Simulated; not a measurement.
## Electronic structure of Si in real space

```
Si
1.0
     3.85378    0.00000    0.00000
    -1.92689    3.33748    0.00000
     0.00000    0.00000    6.11981
Si
4
Direct
  0.33333 0.66667 0.04395
  0.66667 0.33333 0.54395
  0.33333 0.66667 0.45605
  0.66667 0.33333 0.95605
```

Space group P6₃/mmc; a point of a scan over the structure, not its minimum; a structure from a database of computed crystals, not necessarily the ambient phase; changed on purpose from its base cell (shift of Si1 along [0 0 1], its symmetry partners moved alike: -0.120 A in the relaxed cell; c/a of the conventional cell at fixed volume 1.5880); not relaxed (largest force 1.8 eV/Å); PAW files of the earlier set (soft_1).

Method: DFT LDA, scalar-relativistic, plane waves, PAW.

In a PAW calculation such maps are meaningful between the atoms, not at the nuclei.

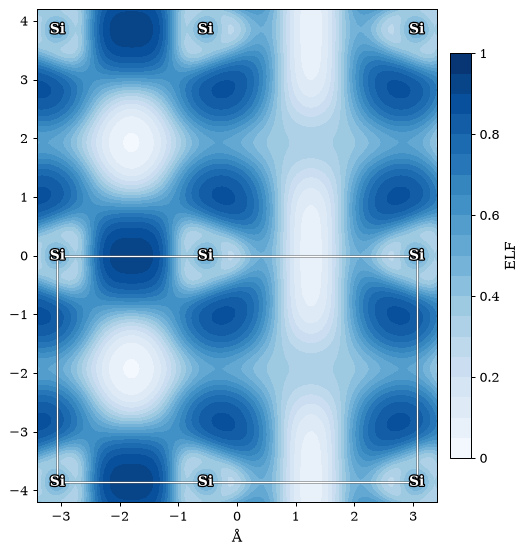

Figure 1. ELF on the (11̄0) plane of the conventional cell.

Read the bonding off the picture.

The plane passes through Si nuclei.
Si–Si (2.52 Å): the ELF peaks at about 0.95 between the atoms.

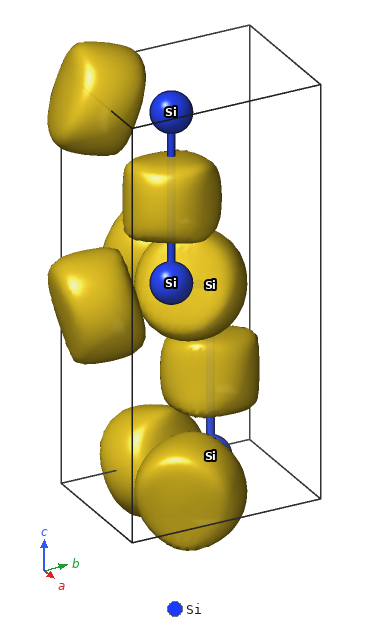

Figure 2. Isosurface of the ELF at 0.7 (yellow), seen slightly off an axis. Core shells and regions of very low density are left out. Sticks mark near contacts.

Describe the localisation domains.

The ELF exceeds this value in eight regions between bonded Si–Si atoms, counted in one cell of 4 atoms. Regions shared between cells count once. Along the contacts the grid gives the following. Si–Si (2.29 Å): the ELF peaks at about 0.95 between the atoms.

Metal or insulator at this level of theory?

It is metallic or semimetallic at this level of theory: no gap opens.

Time and hardware: the LDA single point behind this (4 atoms in its input) took 5.3 s of wall time on 2 threads of Arm Neoverse N1, with a peak memory of 0.34 GiB. Launch command: `dft run input.yaml --threads 2 --pin off --max-ram 4096MiB --backend cpu --events-out ev --progress --plain --runs-dir out`. The host was shared, and the program was a development build.
